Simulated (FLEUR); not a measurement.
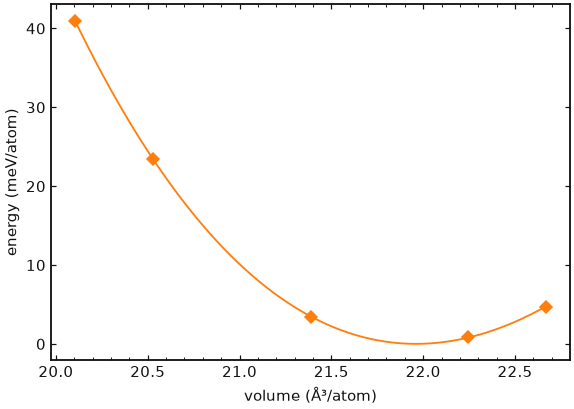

Caption: Energy against volume for YbP, space group Fm-3m (No. 225).

A third-order Birch–Murnaghan fit gives V0 = 21.96 Å³/atom, B0 = 70.8 GPa and B′ = 4.6. The energy is 41.00 meV/atom at volume 20.10 Å³/atom and 4.72 meV/atom at 22.67 Å³/atom; the lowest computed point is at volume 22.24 Å³/atom (0.85 meV/atom), and no other minimum shows.

Computed with FLEUR MaX-R8.1 (later development tree): all-electron LAPW DFT, collinear spins; energies at scaled volumes of the given cell, shape and fractions fixed, counted from the fit's minimum, third-order Birch-Murnaghan fit. Level: r2SCAN, collinear spin.

```json
{"setting": "k mesh", "value": "8×8×8"}
{"setting": "occupations", "value": "Fermi–Dirac"}
{"setting": "smearing width", "value": "0.05 eV"}
{"setting": "potentials", "value": "all electron"}
{"setting": "program settings", "value": "basis FLAPW, kmax 4.85 1/bohr"}
```

Cell as given: a = 3.926 Å, b = 3.926 Å, c = 3.926 Å, α = 60.00°, β = 60.00°, γ = 60.00°; 2 atoms.
